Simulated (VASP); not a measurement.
# CuCl (Nantokite): structure and properties in VASP, part 2 of 4

What structure does CuCl (Nantokite) take at this level, and what are its properties? The start is a cell from a database of measured crystal structures.

VASP 6.6.1; PBE with D3(BJ); plane waves and PAW (Cu, Cl).

So far, gap on the k-mesh (eV): step 2 (relaxing cell and atoms (PBE + D3(BJ))) 0.629; step 3 (second relaxation) 0.628. The relaxed cell has a = 5.331 Å (conventional setting).

The database entry behind the starting cell differs from later determinations by our own check (0.1 to 0.3 % short, probably kX units), so it need not match the best structure at ambient conditions.

## (4) Density, ELF and potential (PBE + D3(BJ))

A single point on the relaxed cell gives a clean self-consistent state, with density, ELF and potential written out.

INCAR reads:

```
SYSTEM = CuCl
PREC = Accurate
ENCUT = 400
EDIFF = 1E-06
NELM = 100
ISMEAR = 0
SIGMA = 0.05
LREAL = .FALSE.
ALGO = Normal
GGA = PE
IVDW = 12
NBANDS = 15
LASPH = .TRUE.
LORBIT = 11
LWAVE = .FALSE.
LCHARG = .TRUE.
ISIF = 2
LELF = .TRUE.
LVHAR = .TRUE.
```

POSCAR reads:

```
CuCl
1.0
    0.0000000000      2.6656685603      2.6656685603
    2.6656685603      0.0000000000      2.6656685603
    2.6656685603      2.6656685603      0.0000000000
Cu Cl
1 1
Direct
    0.0000000000      0.0000000000      0.0000000000
    0.2500000000      0.2500000000      0.2500000000
```

KPOINTS reads:

```
Automatic mesh
0
Gamma
7 7 7
0 0 0
```

The projector-augmented-wave data sets are Cu and Cl (PBE family, release 64).

The run is started by

```bash
mpirun -np 2 vasp_std
```

What it wrote:

```text
[banner, memory and clock lines left out]
running    2 mpi-ranks, on    1 nodes
 distrk:  each k-point on    2 cores,    1 groups
 distr:  one band on    1 cores,    2 groups

 POSCAR found type information on POSCAR CuCl
 POSCAR found :  2 types and       2 ions
 LDA part: xc-table for (Slater+PW92), standard interpolation
|                                                                             |
|           W    W    AA    RRRRR   N    N  II  N    N   GGGG   !!!           |
|           W    W   A  A   R    R  NN   N  II  NN   N  G    G  !!!           |
|           W    W  A    A  R    R  N N  N  II  N N  N  G       !!!           |
|           W WW W  AAAAAA  RRRRR   N  N N  II  N  N N  G  GGG   !            |
|           WW  WW  A    A  R   R   N   NN  II  N   NN  G    G                |
|           W    W  A    A  R    R  N    N  II  N    N   GGGG   !!!           |
|                                                                             |
|     The number of bands has been changed from the values supplied in        |
|     The orbitals not found in the WAVECAR file will be initialized with     |
|     random numbers, which is usually adequate. For correlated               |
|     calculations, however, you should redo the groundstate calculation.     |
|     I found NBANDS = 15. Now, NBANDS = 16.                                  |
|                                                                             |

 POSCAR, INCAR and KPOINTS ok, starting setup
 FFT: planning ... GRIDC
 FFT: planning ... GRID_SOFT
 FFT: planning ... GRID
 WAVECAR not read
 entering main loop
       N       E                     dE             d eps       ncg     rms          rms(c)
DAV:   1     0.961650008186E+02    0.96165E+02   -0.71365E+03   664   0.111E+03
DAV:   2    -0.159298451388E+00   -0.96324E+02   -0.85954E+02   728   0.232E+02
DAV:   3    -0.639551228285E+01   -0.62362E+01   -0.61719E+01   832   0.631E+01
DAV:   4    -0.654211710693E+01   -0.14660E+00   -0.14651E+00   784   0.969E+00
DAV:   5    -0.654801082995E+01   -0.58937E-02   -0.58936E-02   872   0.209E+00    0.560E+00
DAV:   6    -0.641244762235E+01    0.13556E+00   -0.15446E+00   784   0.336E+01    0.332E+00
DAV:   7    -0.632470470686E+01    0.87743E-01   -0.48256E-01   664   0.186E+01    0.196E+00
DAV:   8    -0.632280944278E+01    0.18953E-02   -0.14826E-02  1040   0.118E+00    0.713E-01
DAV:   9    -0.632256511799E+01    0.24432E-03   -0.32264E-03   816   0.154E+00    0.659E-02
DAV:  10    -0.632260163923E+01   -0.36521E-04   -0.45917E-04  1048   0.401E-01    0.330E-02
DAV:  11    -0.632265147612E+01   -0.49837E-04   -0.94252E-05   856   0.128E-01    0.158E-02
DAV:  12    -0.632264911068E+01    0.23654E-05   -0.56826E-06   984   0.337E-02    0.912E-03
DAV:  13    -0.632264915178E+01   -0.41100E-07   -0.19096E-06   712   0.250E-02
   1 F= -.69104551E+01 E0= -.69104551E+01  d E =-.131119E-10
```

Run time: 8.4 s. Hardware: 2 MPI ranks of Intel Xeon Platinum 8259CL at 2.50GHz (Skylake/Cascade Lake), shared host; peak memory 0.26 GiB.

Parts of OUTCAR (step 4):

```text
The static configuration has the point symmetry T_d .

 Found     20 irreducible k-points:

   k-points           NKPTS =     20   k-points in BZ     NKDIM =     20   number of bands    NBANDS=     16

   NELECT =      18.0000    total number of electrons

 E-fermi :   4.5491

 k-point     2 :       0.1429    0.0000    0.0000
  band No.  band energies     occupation
    ...
      5       2.7007      2.00000
      6       2.7007      2.00000
      7       3.8725      2.00000
      8       4.2410      2.00000
      9       4.2410      2.00000
     10       5.8005      0.00000
     11      10.6799      0.00000
     12      11.3511      0.00000
     13      11.3511      0.00000
     14      15.5137      0.00000
    ...

 k-point     5 :       0.1429    0.1429    0.0000
  band No.  band energies     occupation
    ...
      5       2.6347      2.00000
      6       2.7507      2.00000
      7       3.9727      2.00000
      8       4.0767      2.00000
      9       4.0767      2.00000
     10       6.0844      0.00000
     11      10.2498      0.00000
     12      11.6473      0.00000
     13      11.6473      0.00000
     14      14.2396      0.00000
    ...

 Edisp (eV)   -0.58781

  Total      -0.00135    -0.00135    -0.00135    -0.00000    -0.00000    -0.00000
  in kB      -0.05701    -0.05701    -0.05701    -0.00000    -0.00000    -0.00000
  external pressure =       -0.06 kB  Pullay stress =        0.00 kB

 POSITION                                       TOTAL-FORCE (eV/Angst)
 -----------------------------------------------------------------------------------
      0.00000      0.00000      0.00000        -0.000000     -0.000000      0.000000
      1.33283      1.33283      1.33283         0.000000      0.000000     -0.000000
 -----------------------------------------------------------------------------------
    total drift:                               -0.000000     -0.000000     -0.000000

  FREE ENERGIE OF THE ION-ELECTRON SYSTEM (eV)
  ---------------------------------------------------
  free  energy   TOTEN  =        -6.9104551191 eV

  energy  without entropy=       -6.9104551191  energy(sigma->0) =       -6.91045512

 total charge
# of ion       s       p       d       tot
------------------------------------------
    1        0.290   0.281   9.384   9.955
    2        1.585   3.512   0.000   5.098
--------------------------------------------------
tot          1.875   3.794   9.384  15.053

[... 10 parts as in an earlier step ...]

[... 2 further parts left out ...]
```

Numbers from this step:

* SCF cycles: 13
* bands: 16
* Fermi energy: 4.549 eV
* pressure: -0.005701 GPa

Valence electrons inside each PAW sphere by angular momentum. Sphere charges, by row:

| atom | s (e) | p (e) | d (e) | tot (e) |
| --- | --- | --- | --- | --- |
| Cu1 | 0.29 | 0.281 | 9.384 | 9.955 |
| Cl2 | 1.585 | 3.512 | 0 | 5.098 |

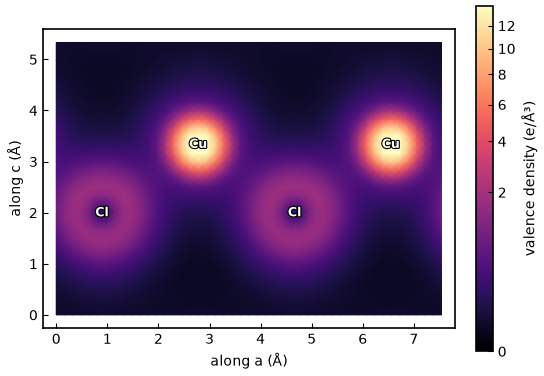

Valence density in the ac plane of a cell with a along [110], b along [-110] and c along [001] of the cube at fractional y = 0.000, with atoms of Cu and Cl within 0.2 Å of it. It is the smooth field of the valence electrons, not physical close to the nuclei. The map starts off the cell's origin, so that atoms lie inside it. The colour scale is stretched toward low values.

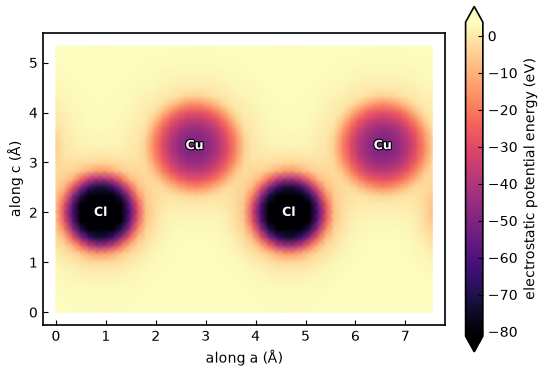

Electrostatic potential energy in the ac plane of a cell with a along [110], b along [-110] and c along [001] of the cube at fractional y = 0.000, with atoms of Cu and Cl within 0.2 Å of it. With pseudopotentials it is smooth inside the atoms' cores, unlike the true potential. The map starts off the cell's origin, so that atoms lie inside it.

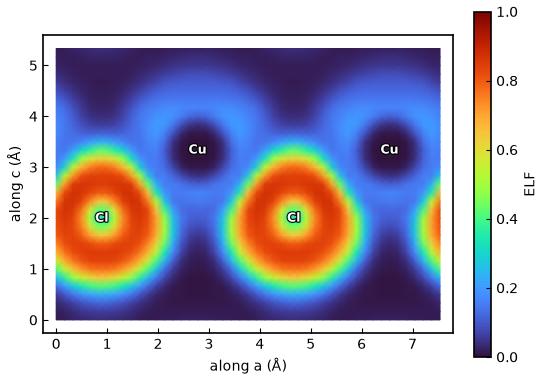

ELF in the ac plane of a cell with a along [110], b along [-110] and c along [001] of the cube at fractional y = 0.000, with atoms of Cu and Cl within 0.2 Å of it. It is the smooth field of the valence electrons, not physical close to the nuclei. The map starts off the cell's origin, so that atoms lie inside it.

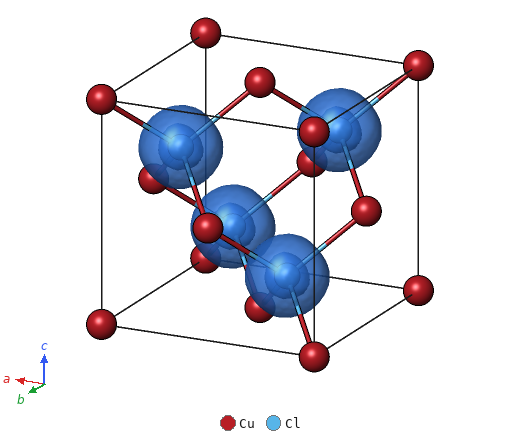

Surface of ELF = 0.8. Bonds to atoms that aren't drawn are left out.

In this run the pressure is -0.01 GPa, small enough to go on.

## (5) Bands along the symmetry lines (PBE + D3(BJ))

The mesh alone shows little of the dispersion and can miss band extrema, so KPOINTS_OPT adds a path through the symmetry points after the self-consistent cycle.

INCAR reads:

```
SYSTEM = CuCl
PREC = Accurate
ENCUT = 400
EDIFF = 1E-06
NELM = 100
ISMEAR = 0
SIGMA = 0.05
LREAL = .FALSE.
ALGO = Normal
GGA = PE
IVDW = 12
NBANDS = 21
LASPH = .TRUE.
LORBIT = 11
LWAVE = .FALSE.
LCHARG = .FALSE.
KPAR = 2
```

POSCAR is that of step 4.

KPOINTS is that of step 4.

KPOINTS_OPT reads:

```
Line mode
16
Line-mode
Reciprocal
  0.00000000   0.00000000   0.00000000 GAMMA
  0.50000000   0.00000000   0.50000000 X

  0.50000000   0.00000000   0.50000000 X
  0.50000000   0.25000000   0.75000000 W

  0.50000000   0.25000000   0.75000000 W
  0.37500000   0.37500000   0.75000000 K

  0.37500000   0.37500000   0.75000000 K
  0.00000000   0.00000000   0.00000000 GAMMA

  0.00000000   0.00000000   0.00000000 GAMMA
  0.50000000   0.50000000   0.50000000 L

  0.50000000   0.50000000   0.50000000 L
  0.62500000   0.25000000   0.62500000 U

  0.62500000   0.25000000   0.62500000 U
  0.50000000   0.25000000   0.75000000 W

  0.50000000   0.25000000   0.75000000 W
  0.50000000   0.50000000   0.50000000 L

  0.50000000   0.50000000   0.50000000 L
  0.37500000   0.37500000   0.75000000 K

  0.62500000   0.25000000   0.62500000 U
  0.50000000   0.00000000   0.50000000 X
```

The run is started by

```bash
mpirun -np 2 vasp_std
```

What it wrote:

```text
[... set-up lines as in an earlier step ...]
 entering main loop
       N       E                     dE             d eps       ncg     rms          rms(c)
DAV:   1     0.109459526328E+03    0.10946E+03   -0.68827E+03   901   0.875E+02
DAV:   2     0.338234907649E+01   -0.10608E+03   -0.93850E+02   885   0.216E+02
DAV:   3    -0.634570515380E+01   -0.97281E+01   -0.94524E+01  1040   0.647E+01
DAV:   4    -0.654331692137E+01   -0.19761E+00   -0.19717E+00   989   0.888E+00
DAV:   5    -0.654806814158E+01   -0.47512E-02   -0.47507E-02  1136   0.158E+00    0.561E+00
DAV:   6    -0.641824094183E+01    0.12983E+00   -0.10750E+00  1038   0.256E+01    0.331E+00
DAV:   7    -0.632529869055E+01    0.92942E-01   -0.35261E-01   965   0.143E+01    0.197E+00
DAV:   8    -0.632262918658E+01    0.26695E-02   -0.14369E-02  1322   0.108E+00    0.621E-01
DAV:   9    -0.632256574478E+01    0.63442E-04   -0.22510E-03  1156   0.102E+00    0.626E-02
DAV:  10    -0.632260175491E+01   -0.36010E-04   -0.34640E-04  1302   0.282E-01    0.369E-02
DAV:  11    -0.632264823073E+01   -0.46476E-04   -0.65732E-05   967   0.823E-02    0.179E-02
DAV:  12    -0.632264887308E+01   -0.64235E-06   -0.36247E-06  1182   0.158E-02
   1 F= -.69104548E+01 E0= -.69104548E+01  d E =-.334139E-20
 Start KPOINTS_OPT (optional k-point list driver)
k-point batch [1-20\160]
       N       E                     dE             ncg
DAV:   1     0.229315112962E+04   -0.54645E+04      919
DAV:   2     0.181939254092E+03   -0.21112E+04      921
DAV:   3    -0.607560548432E+00   -0.18255E+03      996
DAV:   4    -0.428114624848E+01   -0.36736E+01     1014
DAV:   5    -0.436340600868E+01   -0.82260E-01     1052
DAV:   6    -0.436639484622E+01   -0.29888E-02     1102
DAV:   7    -0.436651169463E+01   -0.11685E-03     1086
DAV:   8    -0.436651662338E+01   -0.49288E-05      961
DAV:   9    -0.436651681531E+01   -0.19192E-06      670
[...]
k-point batch [141-160\160]
       N       E                     dE             ncg
DAV:   1     0.224952988705E+04   -0.10107E+05      885
DAV:   2     0.109769548579E+03   -0.21398E+04      901
DAV:   3    -0.786764231300E+02   -0.18845E+03     1102
DAV:   4    -0.821706219236E+02   -0.34942E+01      933
DAV:   5    -0.822456886665E+02   -0.75067E-01     1126
DAV:   6    -0.822482060743E+02   -0.25174E-02     1026
DAV:   7    -0.822483121654E+02   -0.10609E-03     1158
DAV:   8    -0.822483159569E+02   -0.37915E-05      868
DAV:   9    -0.822483161162E+02   -0.15932E-06      710
```

Run time: 39 s. Hardware: 2 MPI ranks; peak memory 0.31 GiB.

OUTCAR, selected parts (step 5):

```text
   k-points           NKPTS =     20   k-points in BZ     NKDIM =     20   number of bands    NBANDS=     21

   NELECT =      18.0000    total number of electrons

 E-fermi :   4.6645

 k-point     1 :       0.0000    0.0000    0.0000
  band No.  band energies     occupation
    ...
      5       2.7128      2.00000
      6       2.7128      2.00000
      7       4.3447      2.00000
      8       4.3447      2.00000
      9       4.3447      2.00000
     10       4.9722      0.00000
     11      11.0856      0.00000
     12      11.0856      0.00000
     13      11.0856      0.00000
     14      16.1590      0.00000
    ...

 Edisp (eV)   -0.58781

  Total      -0.01960    -0.01960    -0.01960    -0.00000     0.00000     0.00000
  in kB      -0.82905    -0.82905    -0.82905    -0.00000     0.00000     0.00000
  external pressure =       -0.83 kB  Pullay stress =        0.00 kB

 POSITION                                       TOTAL-FORCE (eV/Angst)
 -----------------------------------------------------------------------------------
      0.00000      0.00000      0.00000         0.000000      0.000000      0.000000
      1.33283      1.33283      1.33283        -0.000000     -0.000000     -0.000000
 -----------------------------------------------------------------------------------
    total drift:                                0.000000      0.000000      0.000000

  FREE ENERGIE OF THE ION-ELECTRON SYSTEM (eV)
  ---------------------------------------------------
  free  energy   TOTEN  =        -6.9104548404 eV

  energy  without entropy=       -6.9104548404  energy(sigma->0) =       -6.91045484

[... 8 parts as in an earlier step ...]

[... 8 further parts left out ...]
```

Numbers from this step:

```yaml
scf_cycles: 12
bands: 21
fermi_energy: 4.665 eV
pressure: -0.08290 GPa
least_gap_on_mesh_and_path: 0.6273 eV
least_direct_gap_on_mesh_and_path: 0.6275 eV
```

Electronic bands along the path, in eV, zero at the valence-band top; v1 is the highest filled band, c1 the lowest empty one:

| point | v4 | v3 | v2 | v1 | c1 | c2 | c3 | c4 |
| --- | --- | --- | --- | --- | --- | --- | --- | --- |
| Γ | -1.63 | 0.00 | 0.00 | 0.00 | 0.63 | 6.74 | 6.74 | 6.74 |
| X | -1.51 | -1.43 | -1.22 | -1.22 | 3.41 | 4.56 | 9.01 | 11.30 |
| W | -1.73 | -1.44 | -1.22 | -0.87 | 5.08 | 5.45 | 7.55 | 7.87 |
| K | -1.55 | -1.47 | -1.12 | -0.97 | 4.23 | 5.28 | 8.22 | 9.36 |
| Γ | -1.63 | 0.00 | 0.00 | 0.00 | 0.63 | 6.74 | 6.74 | 6.74 |
| L | -1.55 | -1.49 | -0.62 | -0.62 | 2.98 | 6.99 | 7.19 | 7.19 |
| U | -1.55 | -1.47 | -1.12 | -0.97 | 4.23 | 5.28 | 8.22 | 9.36 |
| W | -1.73 | -1.44 | -1.22 | -0.87 | 5.08 | 5.45 | 7.55 | 7.87 |
| L | -1.55 | -1.49 | -0.62 | -0.62 | 2.98 | 6.99 | 7.19 | 7.19 |
| K | -1.55 | -1.47 | -1.12 | -0.97 | 4.23 | 5.28 | 8.22 | 9.36 |
| jump to U | -1.55 | -1.47 | -1.12 | -0.97 | 4.23 | 5.28 | 8.22 | 9.36 |
| X | -1.51 | -1.43 | -1.22 | -1.22 | 3.41 | 4.56 | 9.01 | 11.30 |

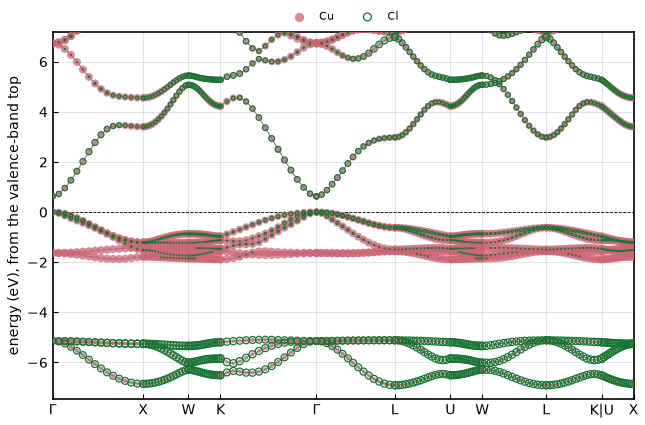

Electronic bands along the path; dots are coloured as in the legend, and their area grows with the weight.

The path finds the gap of the mesh within 0.02 eV, so the mesh comes close to both band edges.

## (6) Total and projected DOS (PBE + D3(BJ))

Here the states are counted by energy and projected on the atoms. The mesh is finer than in the run before.

Changes to INCAR since step 5:

```diff
@@ -5,3 +5,3 @@
 NELM = 100
-ISMEAR = 0
+ISMEAR = -5
 SIGMA = 0.05
@@ -17 +17,2 @@
 KPAR = 2
+NEDOS = 2001
```

POSCAR is that of step 5.

KPOINTS reads:

```
Automatic mesh
0
Gamma
11 11 11
0 0 0
```

The run is started by

```bash
mpirun -np 2 vasp_std
```

What it wrote:

```text
[... set-up lines as in an earlier step ...]
 entering main loop
       N       E                     dE             d eps       ncg     rms          rms(c)
DAV:   1     0.110390911351E+03    0.11039E+03   -0.68325E+03  2526   0.870E+02
DAV:   2     0.308548151879E+01   -0.10731E+03   -0.94791E+02  2528   0.216E+02
DAV:   3    -0.634783786344E+01   -0.94333E+01   -0.92545E+01  2856   0.640E+01
DAV:   4    -0.654368168825E+01   -0.19584E+00   -0.19545E+00  2775   0.887E+00
DAV:   5    -0.654837393315E+01   -0.46922E-02   -0.46919E-02  3086   0.156E+00    0.556E+00
DAV:   6    -0.641675225855E+01    0.13162E+00   -0.10434E+00  2865   0.255E+01    0.334E+00
DAV:   7    -0.632581358376E+01    0.90939E-01   -0.35036E-01  2742   0.142E+01    0.200E+00
DAV:   8    -0.632304751897E+01    0.27661E-02   -0.14060E-02  3692   0.109E+00    0.600E-01
DAV:   9    -0.632299967158E+01    0.47847E-04   -0.22236E-03  3358   0.993E-01    0.646E-02
DAV:  10    -0.632303825087E+01   -0.38579E-04   -0.33783E-04  3642   0.279E-01    0.382E-02
DAV:  11    -0.632308601488E+01   -0.47764E-04   -0.66386E-05  2769   0.836E-02    0.191E-02
DAV:  12    -0.632308669991E+01   -0.68504E-06   -0.38127E-06  3241   0.158E-02
   1 F= -.69108927E+01 E0= -.69108927E+01  d E =0.000000E+00
```

It took 19 s on 2 MPI ranks; peak memory 0.32 GiB; 32 s of CPU time.

From OUTCAR (step 6):

```text
   k-points           NKPTS =     56   k-points in BZ     NKDIM =     56   number of bands    NBANDS=     21

   NELECT =      18.0000    total number of electrons

 E-fermi :   4.3537

 k-point     1 :       0.0000    0.0000    0.0000
  band No.  band energies     occupation
    ...
      5       2.7118      2.00000
      6       2.7118      2.00000
      7       4.3437      2.00000
      8       4.3437      2.00000
      9       4.3437      2.00000
     10       4.9718      0.00000
     11      11.0853      0.00000
     12      11.0853      0.00000
     13      11.0853      0.00000
     14      16.1586      0.00000
    ...

 Edisp (eV)   -0.58781

  Total      -0.02193    -0.02193    -0.02193     0.00000     0.00000    -0.00000
  in kB      -0.92732    -0.92732    -0.92732     0.00000     0.00000    -0.00000
  external pressure =       -0.93 kB  Pullay stress =        0.00 kB

  FREE ENERGIE OF THE ION-ELECTRON SYSTEM (eV)
  ---------------------------------------------------
  free  energy   TOTEN  =        -6.9108926672 eV

  energy  without entropy=       -6.9108926672  energy(sigma->0) =       -6.91089267

[... 8 parts as in an earlier step ...]

[... 9 further parts left out ...]
```

Numbers from this step:

```yaml
irreducible_k_points: 56
free_energy_toten: -6.911 eV
fermi_energy: 4.354 eV
pressure: -0.09273 GPa
gap_on_the_k_mesh: 0.6281 eV
least_direct_gap_on_the_k_mesh: 0.6281 eV
```

The density of states has structure finer than the step of the table below, so its rows give means over 1 eV, whole bins alone (the curve runs from -12.0 to 8.55 eV). Peaks (eV: height): total -5.2: 16.3, -1.8: 9.85, -1.6: 13.2, -1.4: 9.13; Cu d -1.8: 8.47, -1.6: 12.2, -1.4: 8.15, -1.1: 5.64; Cl p -6.5: 2.36, -5.2: 8.88; Cu s -6.5: 0.543, 5.3: 0.414, 7.2: 0.085; Cu p -5.2: 0.492, -0.8: 0.0872, 6.0: 0.168, 7.2: 0.660.

States under -12.0 eV and over 8.5 eV are left out. Density of states against energy, zero at the valence-band top; means over each step; values in states/eV/cell:

| energy (eV) | total | Cu d | Cl p | Cu s | Cu p |
| --- | --- | --- | --- | --- | --- |
| -8 | 0 | 0 | 0 | 0 | 0 |
| -7 | 0.998 | 0.0283 | 0.468 | 0.109 | 0.0182 |
| -6 | 1.86 | 0.137 | 0.933 | 0.108 | 0.0540 |
| -5 | 3.13 | 0.472 | 1.72 | 0.00955 | 0.111 |
| -4 | 0 | 0 | 0 | 0 | 0 |
| -3 | 0 | 0 | 0 | 0 | 0 |
| -2 | 3.86 | 3.50 | 0.0121 | 0.00650 | 0.00777 |
| -1 | 5.41 | 4.67 | 0.281 | 0.0255 | 0.0531 |
| 0 | 0.719 | 0.555 | 0.105 | 0.00273 | 0.00857 |
| 1 | 0.0277 | 7.9e-4 | 0.00268 | 0.00591 | 2.8e-4 |
| 2 | 0.134 | 0.00194 | 0.0177 | 0.0277 | 0.00296 |
| 3 | 0.480 | 0.00826 | 0.0555 | 0.106 | 0.0179 |
| 4 | 1.06 | 0.0616 | 0.104 | 0.181 | 0.0669 |
| 5 | 1.26 | 0.0793 | 0.168 | 0.258 | 0.0654 |
| 6 | 0.993 | 0.0553 | 0.116 | 0.0643 | 0.115 |
| 7 | 1.83 | 0.0749 | 0.142 | 0.0410 | 0.293 |
| 8 | 1.24 | 0.0554 | 0.108 | 0.0142 | 0.201 |

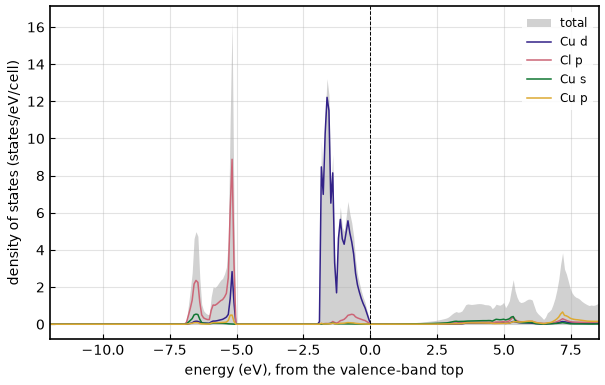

Density of states against energy.

The gap on this mesh is 0.63 eV. In the top eV of the valence band the largest shares in the PAW spheres are Cu d 82 % and Cl p 10 %. The rest lies in smaller channels or between the spheres.

(Part 2 of 4 ends here.)

[Lines on the potential files, build, host, timing and source positions are cut from VASP's logs without a mark.]

[Logs are printed without paths, hosts, clocks, repeated set-up lines and the standing remarks that a program may print on its own settings, such as how far it seeks lower states.]

[Hosts, paths, dates, database ids (printed as entryN), source tags and the programs' standing remarks are cut or masked in the printed files.]

[A measured line is paired with the nearest computed mode of its activity, which favours agreement.]

[In band tables of VASP the shares of atoms and orbitals are scaled to a sum of 1 inside the atoms' spheres.]
